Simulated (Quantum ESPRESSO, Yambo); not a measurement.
# One-shot and iterated GW across 6 crystals

Aim: the change of gap from eigenvalue and quasiparticle self-consistency over a set of crystals.

Gaps and energies not marked as measured are computed: Yambo 5.3.0, plane waves, norm-conserving files.

The database entry behind the starting cell differs from later determinations by our own check (about 0.6 % short of the room-temperature cell), so it need not match the best structure at ambient conditions.

### Step 1. Method

Loops that did not settle are left out of this table. Each loop was run until the gap settled to 0.01 to 0.02 eV. evGW0 updates the levels in G alone, evGW those in G and W, QSGW levels and orbitals. Where a scheme ran at other bands or cutoff, its change from its own G0W0 step is added to the G0W0 column.

One of the inputs, for PtS2 (1T monolayer):

```
HF_and_locXC
gw0
dyson
ppa
em1d
rim_cut
rim_w
RandQpts= 3000000
RandGvec= 100 RL
CUTGeo= "slab z"
RandGvecW= 9 RL
EXXRLvcs= 76 Ry
VXCRLvcs= 304 Ry
Chimod= "HARTREE"
% BndsRnXp
 1 | 92 |
%
NGsBlkXp= 8 Ry
% LongDrXp
 1 | 1 | 0 |
%
% GbndRnge
 1 | 92 |
%
DysSolver= "n"
ExtendOut
PPAPntXp= 27.21138 eV
% QPkrange
 1 | 7 | 6 | 20 |
%
```

### Step 2. The crystals

```csv
crystal,space group,atoms,Å³/atom,start,mesh,bands,screening cutoff (eV)
PtS2 (1T monolayer),P-3m1,3,a = 3.57 Å,PBE,6×6×1,92,108.8
"Diamond (Fd-3m, 2 atoms a cell)",Fd-3m,2,5.7,PBE,6×6×6,29,129.3
AgBr (Fm-3m),Fm-3m,2,23.6,PBE,4×4×4,125,197.3
BeTe (F-43m),F-43m,2,22.7,PBE,4×4×4,117,197.3
TlBr (Pm-3m),Pm-3m,2,31.5,PBE,4×4×4,111,149.7
KF (Carobbiite),Fm-3m,2,19.1,PBE,4×4×4,64,129.3
```

### Step 3. Gaps on the mesh

In eV.

```csv
crystal,start,G0W0,evGW0,evGW
PtS2 (1T monolayer),2.04,3.27,3.49,3.79
"Diamond (Fd-3m, 2 atoms a cell)",4.21,5.46,5.61,5.89
AgBr (Fm-3m),0.67,2.03,2.19,2.63
BeTe (F-43m),2.03,2.81,2.90,3.10
TlBr (Pm-3m),1.86,3.39,3.57,4.01
KF (Carobbiite),6.20,9.51,9.82,11.19
```

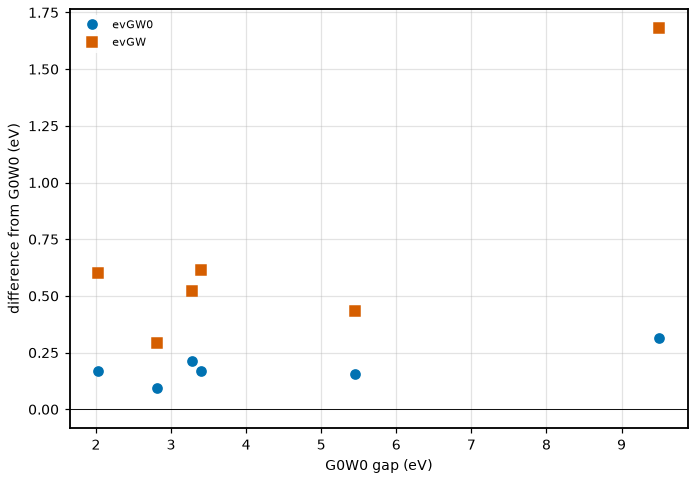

Each treatment against G0W0.

### Step 4. Differences

```csv
treatment,crystals,mean change from G0W0 (eV),least,most,mean change (% of the gap)
evGW0,6,+0.19,+0.09,+0.32,+5
evGW,6,+0.69,+0.29,+1.68,+17
```

### Step 5. Results

| Property | Result |
| --- | --- |
| crystals | 6 |
| nearest to G0W0 | evGW0, +0.19 eV on average |
| farthest from G0W0 | evGW, +0.69 eV on average |

In words: Against G0W0 the mean changes are +0.19 eV (evGW0) and +0.69 eV (evGW). Updating W usually weakens the screening, since the gap it sees is wider. Relative to its gap, AgBr (Fm-3m) responds most to evGW: +0.60 eV on 2.03 eV. For evGW the change grows with the gap (correlation 0.86). Vertex terms are left out. For PtS2: with d states at the gap, one-shot GW leans hard on its start. For AgBr, BeTe, PtS2 and TlBr: the many-body steps are scalar-relativistic: spin-orbit coupling is not in them. For PtS2: the runs have no spin polarisation. For a closed low-spin shell that is the natural state; where a d or f shell is open it is a constraint, and the gap is then not the crystal's own. For AgBr: a d shell, filled or nearly so, lies near the gap. One-shot GW converges very slowly in bands there, not always from below, and on a semilocal start the gap tends to come out low; starts rich in exact exchange can overshoot instead.

Measured cost of this study's runs, whether or not they are used above (PBE), on shared hosts:

| program | run | formula | atoms | k-mesh | cutoff | bands | screening cutoff | frequencies | hardware | runs | wall time |
| --- | --- | --- | --- | --- | --- | --- | --- | --- | --- | --- | --- |
| Quantum ESPRESSO's pw.x | SCF | KF; C | 2 | 6×6×6 to 10×10×10 | 72 Ry to 74 Ry | – | – | – | 8 MPI ranks of Arm Neoverse V1 | 2 | 1.6 to 2.5 s each |
| Quantum ESPRESSO's pw.x | bands at fixed density | KF; C | 2 | – | 72 Ry to 74 Ry | – | – | – | 8 MPI ranks of Arm Neoverse V1 | 2 | 1 to 2.6 s each |
| Quantum ESPRESSO's pw.x | states at fixed density | KF; C | 2 | 4×4×4 to 6×6×6 | 72 Ry to 74 Ry | 51 to 167 | – | – | 8 MPI ranks of Arm Neoverse V1 | 2 | 1.5 to 6.3 s each |
| Quantum ESPRESSO's pw.x | SCF | KF; BeTe; AgBr | 2 | 6×6×6 | 72 Ry to 88 Ry | – | – | – | 4 MPI ranks of Arm Neoverse V2 | 3 | 3 to 5.8 s each |
| Quantum ESPRESSO's pw.x | bands at fixed density | KF; BeTe; AgBr | 2 | – | 72 Ry to 88 Ry | – | – | – | 4 MPI ranks of Arm Neoverse V2 | 3 | 3.2 to 4.7 s each |
| Quantum ESPRESSO's pw.x | states at fixed density | KF; BeTe; AgBr | 2 | 4×4×4 | 72 Ry to 88 Ry | 64 to 125 | – | – | 4 MPI ranks of Arm Neoverse V2 | 3 | 2.8 to 8.1 s each |
| Quantum ESPRESSO's pw.x | SCF | TlBr | 2 | 6×6×6 | 76 Ry | – | – | – | 4 MPI ranks of Intel Xeon 6975P-C (Granite Rapids) | 1 | 6.8 s |
| Quantum ESPRESSO's pw.x | bands at fixed density | TlBr | 2 | – | 76 Ry | – | – | – | 4 MPI ranks of Intel Xeon 6975P-C (Granite Rapids) | 1 | 3.9 s |
| Quantum ESPRESSO's pw.x | states at fixed density | TlBr | 2 | 4×4×4 | 76 Ry | 111 | – | – | 4 MPI ranks of Intel Xeon 6975P-C (Granite Rapids) | 1 | 6.6 s |
| Quantum ESPRESSO's pw.x | SCF | C; PtS2 | 2 to 3 | 12×12×1 to 10×10×10 | 74 Ry to 76 Ry | – | – | – | 4 MPI ranks of Arm Neoverse V1 | 2 | 2.1 to 27 s each |
| Quantum ESPRESSO's pw.x | bands at fixed density | C; PtS2 | 2 to 3 | – | 74 Ry to 76 Ry | – | – | – | 4 MPI ranks of Arm Neoverse V1 | 2 | 1.2 to 14 s each |
| Quantum ESPRESSO's pw.x | states at fixed density | C; PtS2 | 2 to 3 | 6×6×1 to 6×6×6 | 74 Ry to 76 Ry | 29 to 92 | – | – | 4 MPI ranks of Arm Neoverse V1 | 2 | 1.2 to 26 s each |

Each time is that of one step. Some steps read the files of earlier runs, which need not all be listed here.

[Logs are printed without paths, hosts, clocks, repeated set-up lines and the standing remarks that a program may print on its own settings, such as how far it seeks lower states.]

[Left out beforehand: crystals with runaway screening, known faults of the files or negative or very small gaps, and measured values struck by readers.]

[Hosts, paths, dates, database ids (printed as entryN), source tags and the programs' standing remarks are cut or masked in the printed files.]

[This study's Quantum ESPRESSO runs used version 7.5.]
